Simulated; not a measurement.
**Geometry relaxation of Al₁₆H₂CN₁₆O (part 1 of 4)**

The run: geometry relaxation of Al₁₆H₂CN₁₆O (slab, 36 atoms in the cell). Method and program: DFT PBE+D3(BJ), scalar-relativistic, plane waves, PAW, no spin polarisation.

The structure derives from an entry of the Crystallography Open Database. The input holds or restrains some coordinates. Forces given for the steps count only the free coordinates. It belongs to a series of runs on one base structure; here: 1 CH2O a cell, tilted, over a hollow N-Al site.

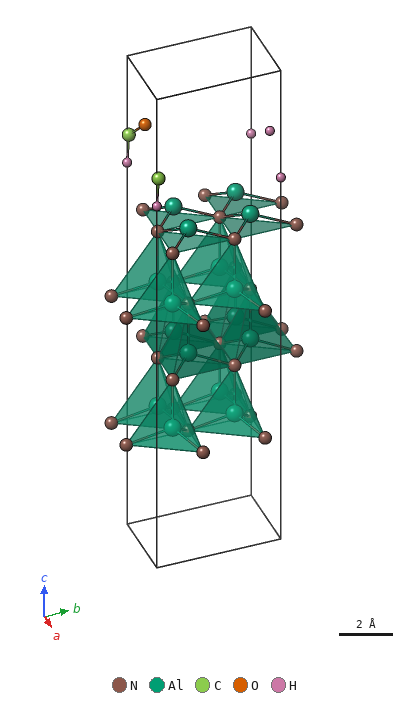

Fig. 1: The starting structure (polyhedral view of the cell of the calculation, with the vacuum cut short, seen slightly off an axis; polyhedra are completed across the faces of the cell). An atom can appear more than once, as a periodic image.

The input:
```yaml
crystal:
  lattice:
    - [6.2188310403, 0.0, 0.0]
    - [-3.1094155201, 5.3856656627, 0.0]
    - [0.0, 0.0, 27.7759460775]
  atoms:
    - { symbol: "N", position: [0.1666666667, 0.3333333333, 0.2880189923] }
    - { symbol: "N", position: [0.1666666667, 0.8333333333, 0.2880189923] }
    - { symbol: "N", position: [0.6666666667, 0.3333333333, 0.2880189923] }
    - { symbol: "N", position: [0.6666666667, 0.8333333333, 0.2880189923] }
    - { symbol: Al, position: [0.3333333333, 0.1666666667, 0.3091908808] }
    - { symbol: Al, position: [0.3333333333, 0.6666666667, 0.3091908808] }
    - { symbol: Al, position: [0.8333333333, 0.1666666667, 0.3091908808] }
    - { symbol: Al, position: [0.8333333333, 0.6666666667, 0.3091908808] }
    - { symbol: "N", position: [0.3333333333, 0.1666666667, 0.3776430243] }
    - { symbol: "N", position: [0.3333333333, 0.6666666667, 0.3776430243] }
    - { symbol: "N", position: [0.8333333333, 0.1666666667, 0.3776430243] }
    - { symbol: "N", position: [0.8333333333, 0.6666666667, 0.3776430243] }
    - { symbol: Al, position: [0.1666666667, 0.3333333333, 0.3988149129] }
    - { symbol: Al, position: [0.1666666667, 0.8333333333, 0.3988149129] }
    - { symbol: Al, position: [0.6666666667, 0.3333333333, 0.3988149129] }
    - { symbol: Al, position: [0.6666666667, 0.8333333333, 0.3988149129] }
    - { symbol: "N", position: [0.1666666667, 0.3333333333, 0.4691815703] }
    - { symbol: "N", position: [0.1666666667, 0.8333333333, 0.4691815703] }
    - { symbol: "N", position: [0.6666666667, 0.3333333333, 0.4691815703] }
    - { symbol: "N", position: [0.6666666667, 0.8333333333, 0.4691815703] }
    - { symbol: Al, position: [0.3333333333, 0.1666666667, 0.4866425041] }
    - { symbol: Al, position: [0.3333333333, 0.6666666667, 0.4866425041] }
    - { symbol: Al, position: [0.8333333333, 0.1666666667, 0.4866425041] }
    - { symbol: Al, position: [0.8333333333, 0.6666666667, 0.4866425041] }
    - { symbol: "N", position: [0.3333333333, 0.1666666667, 0.5579378794] }
    - { symbol: "N", position: [0.3333333333, 0.6666666667, 0.5579378794] }
    - { symbol: "N", position: [0.8333333333, 0.1666666667, 0.5579378794] }
    - { symbol: "N", position: [0.8333333333, 0.6666666667, 0.5579378794] }
    - { symbol: Al, position: [0.1666666667, 0.3333333333, 0.5765368372] }
    - { symbol: Al, position: [0.1666666667, 0.8333333333, 0.5765368372] }
    - { symbol: Al, position: [0.6666666667, 0.3333333333, 0.5765368372] }
    - { symbol: Al, position: [0.6666666667, 0.8333333333, 0.5765368372] }
    - { symbol: C, position: [-0.0040106611, 0.0146384971, 0.6812749438] }
    - { symbol: O, position: [0.1881798712, 0.0989501012, 0.7043344644] }
    - { symbol: H, position: [-0.1789593537, -0.0457029747, 0.6996289541] }
    - { symbol: H, position: [0.0, 0.0, 0.6424211817] }
basis:
  ecutwfc: 420
kpoints:
  mp_grid: { grid: [3, 3, 1] }
hamiltonian:
  xc: pbe
  dispersion: d3bj
scf:
  occupations: { method: gaussian, width: 0.05 }
output:
  forces: true
  eigenvalues: true
  write_density: true
  write_potential: true
  elf: true
  volumetric_format: npy
relax:
  adjacent_minimum: "off"
  f_tol: 0.04
  max_steps: 100
  constraints: [{ sites: [0, 1, 2, 3, 4, 5, 6, 7, 8, 9, 10, 11, 12, 13, 14, 15] }]
efield:
  axis: 3
  dipole_correction: true
  ramp_width: 0.04
```

Command:
```bash
dft run input.yaml --threads 2 --pin off --max-ram 6144MiB --backend cpu --events-out ev --progress --plain --runs-dir out
```

Output:
```
Engine: dft, aarch64-unknown-linux-gnu
Pseudopotentials: kind: paw
Pseudopotential: N, paw, valence charge 5, recommended cutoff 420 eV (normal), N.paw
Pseudopotential: Al, paw, valence charge 3, recommended cutoff 420 eV (normal), Al.paw
Pseudopotential: C, paw, valence charge 4, recommended cutoff 420 eV (normal), C.paw
Pseudopotential: O, paw, valence charge 6, recommended cutoff 420 eV (normal), O.paw
Pseudopotential: H, paw, valence charge 1, recommended cutoff 420 eV (normal), H.paw
Functional definition: PBE
  parameter kappa = 0.804
  parameter beta = 0.06672455060314922
  exchange = pbe_x(kappa = kappa, mu = beta*pi^2/3)
  correlation = pbe_c(beta = beta)
Crystal: 36 atoms, lattice volume = 930.287 Å³
Basis set: ecut = 420 eV, 18219 PW (Γ), exchange–correlation on 90×90×384 points (8 copies of the dense FFT grid, shifted against one another)
Bands: 106, of which v1, the nominal top of the filled ones, is band 70 counted from 1 (69 counted from 0)
Symmetry: 1 space group operations
Space group: P1 (ITA 1), of the structure as read, at distance tolerance 9.8e-5 Å
k-points: 5 of 9 (time reversal used)
Non-local potential: N, projectors of the file, l = 0: 2, l = 1: 2, l = 2: 1
Non-local potential: Al, projectors of the file, l = 0: 2, l = 1: 2, l = 2: 1
Non-local potential: C, projectors of the file, l = 0: 2, l = 1: 2, l = 2: 1
Non-local potential: O, projectors of the file, l = 0: 2, l = 1: 2, l = 2: 1
Non-local potential: H, projectors of the file, l = 0: 2, l = 1: 1
PAW form: soft (Blöchl's): semilocal exchange-correlation on the pseudo side does not see the compensation charge
PAW one-centre angular grid: N, 110 points (default); XC on 64 Gauss nodes
PAW one-centre angular grid: Al, 110 points (default); XC on 64 Gauss nodes
PAW one-centre angular grid: C, 110 points (default); XC on 64 Gauss nodes
PAW one-centre angular grid: O, 110 points (default); XC on 64 Gauss nodes
PAW one-centre angular grid: H, 110 points (default); XC on 64 Gauss nodes
Initial density: superposition of atomic densities (neutral atoms: chi_scale 0, normalization atom), corrected by the library's trained network
Initial wavefunctions: pseudopotential atomic-orbital guess
Functional: x = pbe(κ = 0.804, μ = 0.2195149727645171), c = pbe(β = 0.06672455060314922)
SCF iter   1: F=—  HF=-15629.359819 eV  |F-HF|=—  |Δ(HF+E_count)|=         —  Δρ=1.70e-2  dr2=5.48e1  ethr=1.77e-3  p=0.293 e·Å  D=5.70e-2 V/Å  ΔV_dip=-1.58 eV  dr2_dipole=3.15e1  V_vac-E_F(+/−)=5.68/7.26 eV  ⟨swp⟩=7.8  Hψ=2868  notcnv=0  defer=103
efield: sawtooth ramp at fractional position 0.9762 (placed from the atoms, in the widest stretch of the axis that holds none; the zero of the levels goes with the place), width 0.0400; the density the first Hamiltonian is built on has a dipole p = 0.293 e·Å; the dipole correction subtracts the counter field D = 5.70e-2 V/Å, which shifts the + side's vacuum level by -1.58 eV against the − side's; the planar-averaged density in the ramp window peaks in size at 9.2e-6 e/Å³
preconditioner: auto → LDOS  [insulator: Δε(μ)=0.240 eV  Ē_g=11.902 eV  σ=0.050 eV  W_gap=0.61  n_scr=106 (ndim 8)  ℏωp=14.3 eV  f_vac=0.531  D(μ)=6.79/eV (n_scr^D=10)  ε∞_Penn≈2.4  β→1.0]
SCF iter   2: F=—  HF=-15630.921207 eV  |F-HF|=—  |Δ(HF+E_count)|=    1.56e0  Δρ=3.48e-2  dr2=2.16e2  ethr=1.77e-3  p=0.798 e·Å  D=1.55e-1 V/Å  ΔV_dip=-4.31 eV  dr2_dipole=1.28e2  V_vac-E_F(+/−)=3.36/7.67 eV  ⟨swp⟩=3.0  Hψ=904  notcnv=0  defer=154  recentre
SCF iter   3: F=—  HF=-15628.481436 eV  |F-HF|=—  |Δ(HF+E_count)|=    2.44e0  Δρ=6.10e-3  dr2=4.98e0  ethr=1.77e-3  p=0.449 e·Å  D=8.74e-2 V/Å  ΔV_dip=-2.43 eV  dr2_dipole=3.01e0  V_vac-E_F(+/−)=5.04/7.47 eV  ⟨swp⟩=3.0  Hψ=832  notcnv=0  defer=116
SCF iter   4: F=—  HF=-15628.392883 eV  |F-HF|=—  |Δ(HF+E_count)|=   8.86e-2  Δρ=2.82e-3  dr2=5.12e-1  ethr=1.77e-3  p=0.503 e·Å  D=9.79e-2 V/Å  ΔV_dip=-2.72 eV  dr2_dipole=2.68e-1  V_vac-E_F(+/−)=4.82/7.54 eV  ⟨swp⟩=1.0  Hψ=610  notcnv=0  defer=120
SCF iter   5: F=—  HF=-15628.378506 eV  |F-HF|=—  |Δ(HF+E_count)|=   1.44e-2  Δρ=2.14e-3  dr2=2.68e-1  ethr=3.66e-4  p=0.539 e·Å  D=1.05e-1 V/Å  ΔV_dip=-2.91 eV  dr2_dipole=6.36e-2  V_vac-E_F(+/−)=4.67/7.58 eV  ⟨swp⟩=2.0  Hψ=514  notcnv=0  defer=152
SCF iter   6: F=—  HF=-15628.366494 eV  |F-HF|=—  |Δ(HF+E_count)|=   1.20e-2  Δρ=1.39e-3  dr2=5.17e-2  ethr=1.91e-4  p=0.539 e·Å  D=1.05e-1 V/Å  ΔV_dip=-2.91 eV  dr2_dipole=8.09e-3  V_vac-E_F(+/−)=4.67/7.59 eV  ⟨swp⟩=2.0  Hψ=584  notcnv=0  defer=153
SCF iter   7: F=—  HF=-15628.364003 eV  |F-HF|=—  |Δ(HF+E_count)|=   2.49e-3  Δρ=1.01e-3  dr2=3.56e-2  ethr=3.70e-5  p=0.552 e·Å  D=1.07e-1 V/Å  ΔV_dip=-2.98 eV  dr2_dipole=3.22e-3  V_vac-E_F(+/−)=4.64/7.62 eV  ⟨swp⟩=1.6  Hψ=686  notcnv=0  defer=151
SCF iter   8: F=—  HF=-15628.363147 eV  |F-HF|=—  |Δ(HF+E_count)|=   8.56e-4  Δρ=6.54e-4  dr2=2.44e-2  ethr=2.54e-5  p=0.558 e·Å  D=1.08e-1 V/Å  ΔV_dip=-3.01 eV  dr2_dipole=1.07e-3  V_vac-E_F(+/−)=4.63/7.64 eV  ⟨swp⟩=1.2  Hψ=380  notcnv=0  defer=151
SCF iter   9: F=—  HF=-15628.361707 eV  |F-HF|=—  |Δ(HF+E_count)|=   1.44e-3  Δρ=5.52e-4  dr2=2.95e-2  ethr=1.74e-5  p=0.566 e·Å  D=1.10e-1 V/Å  ΔV_dip=-3.06 eV  dr2_dipole=1.31e-2  V_vac-E_F(+/−)=4.61/7.67 eV  ⟨swp⟩=2.0  Hψ=543  notcnv=0  defer=151
SCF iter  10: F=—  HF=-15628.361347 eV  |F-HF|=—  |Δ(HF+E_count)|=   3.60e-4  Δρ=7.00e-4  dr2=7.45e-3  ethr=1.74e-5  p=0.562 e·Å  D=1.09e-1 V/Å  ΔV_dip=-3.04 eV  dr2_dipole=4.18e-4  V_vac-E_F(+/−)=4.64/7.68 eV  ⟨swp⟩=2.0  Hψ=695  notcnv=0  defer=151
SCF iter  11: F=—  HF=-15628.360568 eV  |F-HF|=—  |Δ(HF+E_count)|=   7.79e-4  Δρ=4.73e-4  dr2=3.25e-3  ethr=5.32e-6  p=0.563 e·Å  D=1.10e-1 V/Å  ΔV_dip=-3.04 eV  dr2_dipole=7.54e-5  V_vac-E_F(+/−)=4.64/7.68 eV  ⟨swp⟩=2.0  Hψ=697  notcnv=0  defer=151
SCF iter  12: F=—  HF=-15628.360259 eV  |F-HF|=—  |Δ(HF+E_count)|=   3.09e-4  Δρ=2.58e-4  dr2=7.25e-4  ethr=2.32e-6  p=0.561 e·Å  D=1.09e-1 V/Å  ΔV_dip=-3.03 eV  dr2_dipole=2.79e-5  V_vac-E_F(+/−)=4.64/7.68 eV  ⟨swp⟩=2.0  Hψ=741  notcnv=0  defer=151
SCF iter  13: F=—  HF=-15628.360244 eV  |F-HF|=—  |Δ(HF+E_count)|=   1.55e-5  Δρ=2.10e-4  dr2=6.45e-4  ethr=5.18e-7  p=0.561 e·Å  D=1.09e-1 V/Å  ΔV_dip=-3.03 eV  dr2_dipole=1.34e-4  V_vac-E_F(+/−)=4.64/7.67 eV  ⟨swp⟩=2.0  Hψ=616  notcnv=0  defer=151
SCF iter  14: F=—  HF=-15628.360267 eV  |F-HF|=—  |Δ(HF+E_count)|=   2.34e-5  Δρ=1.36e-4  dr2=1.87e-4  ethr=4.60e-7  p=0.560 e·Å  D=1.09e-1 V/Å  ΔV_dip=-3.03 eV  dr2_dipole=1.30e-5  V_vac-E_F(+/−)=4.65/7.67 eV  ⟨swp⟩=2.0  Hψ=416  notcnv=0  defer=151
SCF iter  15: F=—  HF=-15628.360303 eV  |F-HF|=—  |Δ(HF+E_count)|=   3.55e-5  Δρ=5.72e-5  dr2=7.24e-5  ethr=1.34e-7  p=0.560 e·Å  D=1.09e-1 V/Å  ΔV_dip=-3.02 eV  dr2_dipole=1.65e-5  V_vac-E_F(+/−)=4.64/7.67 eV  ⟨swp⟩=2.0  Hψ=606  notcnv=0  defer=151
SCF iter  16: F=-15628.360302 eV  HF=-15628.360319 eV  |F-HF|=1.70e-5  |Δ(HF+E_count)|=   1.61e-5  Δρ=3.41e-5  dr2=2.72e-5  ethr=2.86e-8  p=0.560 e·Å  D=1.09e-1 V/Å  ΔV_dip=-3.02 eV  dr2_dipole=5.71e-6  V_vac-E_F(+/−)=4.64/7.67 eV  ⟨swp⟩=36.6  Hψ=7603  notcnv=0
SCF 1 converged in 16 iterations: F = -15628.360302 eV  dr2 = 2.72e-5
  greatest PAW one-centre occupation: 0.880 electrons in one spin orbital (limit 2), on the O atom at site 33 (counted from 0), in its partial waves of l = 0
relax step   1: F+E_penalty+E_count = -15628.36030163 eV  Δ(F+E_penalty+E_count) = +0.000e0 eV  max|allowed force component| = 2.252e0 eV/Å  Δτ_max = 0.0000 Å  (16 SCF iters, dr2 threshold 4.00e-5 eV, accepted)
Initial density: handed on by an earlier stage of this run
Initial wavefunctions: those handed on with the density
iter 1 solved again at ethr=2.40e-4 eV; its pass at ethr=3.10e-3 eV (dr2=3.35e-1 eV) is discarded
SCF iter   1: F=—  HF=-15628.358993 eV  |F-HF|=—  |Δ(HF+E_count)|=         —  Δρ=8.93e-3  dr2=3.36e-1  ethr=2.40e-4  p=0.560 e·Å  D=1.09e-1 V/Å  ΔV_dip=-3.02 eV  dr2_dipole=1.34e-2  V_vac-E_F(+/−)=4.64/7.67 eV  ⟨swp⟩=2.2  Hψ=2252  notcnv=0  defer=135
efield: sawtooth ramp at fractional position 0.9762 (handed on by an earlier solve), width 0.0400; the density the first Hamiltonian is built on has a dipole p = 0.560 e·Å; the dipole correction subtracts the counter field D = 1.09e-1 V/Å, which shifts the + side's vacuum level by -3.02 eV against the − side's; the planar-averaged density in the ramp window peaks in size at 1.4e-6 e/Å³
preconditioner: auto → LDOS  [metal: Δε(μ)=0.041 eV  Ē_g=11.672 eV  σ=0.050 eV  W_gap=0.40  n_scr=106 (ndim 8)  ℏωp=14.3 eV  f_vac=0.527  D(μ)=33.92/eV (n_scr^D=292)  β→1.0]
SCF iter   2: F=—  HF=-15628.337324 eV  |F-HF|=—  |Δ(HF+E_count)|=   2.17e-2  Δρ=3.01e-3  dr2=9.67e-2  ethr=2.40e-4  p=0.495 e·Å  D=9.63e-2 V/Å  ΔV_dip=-2.68 eV  dr2_dipole=2.18e-2  V_vac-E_F(+/−)=4.99/7.67 eV  ⟨swp⟩=3.0  Hψ=1007  notcnv=0  defer=135
SCF iter   3: F=—  HF=-15628.320229 eV  |F-HF|=—  |Δ(HF+E_count)|=   1.71e-2  Δρ=1.92e-3  dr2=4.10e-2  ethr=6.90e-5  p=0.533 e·Å  D=1.04e-1 V/Å  ΔV_dip=-2.88 eV  dr2_dipole=3.55e-4  V_vac-E_F(+/−)=4.79/7.67 eV  ⟨swp⟩=2.4  Hψ=1028  notcnv=0  defer=138
SCF iter   4: F=—  HF=-15628.315367 eV  |F-HF|=—  |Δ(HF+E_count)|=   4.86e-3  Δρ=9.18e-4  dr2=1.13e-2  ethr=2.93e-5  p=0.521 e·Å  D=1.01e-1 V/Å  ΔV_dip=-2.81 eV  dr2_dipole=3.24e-3  V_vac-E_F(+/−)=4.85/7.67 eV  ⟨swp⟩=3.0  Hψ=787  notcnv=0  defer=138
SCF iter   5: F=—  HF=-15628.314611 eV  |F-HF|=—  |Δ(HF+E_count)|=   7.56e-4  Δρ=5.03e-4  dr2=4.74e-3  ethr=8.05e-6  p=0.521 e·Å  D=1.01e-1 V/Å  ΔV_dip=-2.82 eV  dr2_dipole=1.98e-3  V_vac-E_F(+/−)=4.85/7.67 eV  ⟨swp⟩=2.0  Hψ=856  notcnv=0  defer=138
SCF iter   6: F=—  HF=-15628.314451 eV  |F-HF|=—  |Δ(HF+E_count)|=   1.60e-4  Δρ=2.33e-4  dr2=8.67e-4  ethr=3.38e-6  p=0.522 e·Å  D=1.02e-1 V/Å  ΔV_dip=-2.82 eV  dr2_dipole=2.55e-4  V_vac-E_F(+/−)=4.85/7.67 eV  ⟨swp⟩=2.0  Hψ=551  notcnv=0  defer=138
SCF iter   7: F=—  HF=-15628.314446 eV  |F-HF|=—  |Δ(HF+E_count)|=   4.66e-6  Δρ=8.34e-5  dr2=1.36e-4  ethr=6.20e-7  p=0.523 e·Å  D=1.02e-1 V/Å  ΔV_dip=-2.82 eV  dr2_dipole=3.14e-5  V_vac-E_F(+/−)=4.85/7.67 eV  ⟨swp⟩=2.0  Hψ=711  notcnv=0  defer=138
SCF iter   8: F=-15628.314448 eV  HF=-15628.314464 eV  |F-HF|=1.64e-5  |Δ(HF+E_count)|=   1.75e-5  Δρ=5.06e-5  dr2=4.62e-5  ethr=7.14e-8  p=0.523 e·Å  D=1.02e-1 V/Å  ΔV_dip=-2.82 eV  dr2_dipole=4.27e-7  V_vac-E_F(+/−)=4.85/7.67 eV  ⟨swp⟩=27.2  Hψ=6421  notcnv=0
SCF 2 converged in 8 iterations: F = -15628.314448 eV  dr2 = 4.62e-5
[... from here on the iterations of each SCF are left out, up to the last one ...]
relax step   2: F+E_penalty+E_count = -15628.31444753 eV  Δ(F+E_penalty+E_count) = +4.585e-2 eV  max|allowed force component| = 2.143e0 eV/Å  Δτ_max = 0.1947 Å  (8 SCF iters, dr2 threshold 1.00e-4 eV, rejected (line search))
[... from here on the SCF iterations and repeated set-up lines of each step are left out, up to the last step ...]
SCF 3 converged in 16 iterations: F = -15628.456394 eV  dr2 = 1.80e-8
relax step   3: F+E_penalty+E_count = -15628.45639407 eV  Δ(F+E_penalty+E_count) = -9.609e-2 eV  max|allowed force component| = 1.591e0 eV/Å  Δτ_max = 0.0948 Å  (16 SCF iters, accepted)
SCF 4 converged in 6 iterations: F = -15628.536397 eV  dr2 = 5.84e-5
relax step   4: F+E_penalty+E_count = -15628.53639704 eV  Δ(F+E_penalty+E_count) = -8.000e-2 eV  max|allowed force component| = 1.355e0 eV/Å  Δτ_max = 0.0972 Å  (6 SCF iters, dr2 threshold 1.00e-4 eV, accepted)
SCF 5 converged in 7 iterations: F = -15628.575665 eV  dr2 = 4.56e-5
relax step   5: F+E_penalty+E_count = -15628.57566469 eV  Δ(F+E_penalty+E_count) = -3.927e-2 eV  max|allowed force component| = 1.092e0 eV/Å  Δτ_max = 0.1500 Å  (7 SCF iters, dr2 threshold 1.00e-4 eV, accepted)
SCF 6 converged in 8 iterations: F = -15628.615873 eV  dr2 = 6.11e-5
```

The PBE+D3(BJ) relaxation behind this (36 atoms in its input) needed 31 min on 2 threads of Arm Neoverse V2, with a peak memory of 1.8 GiB. The host was shared, so the time is rough. The program was a development build.
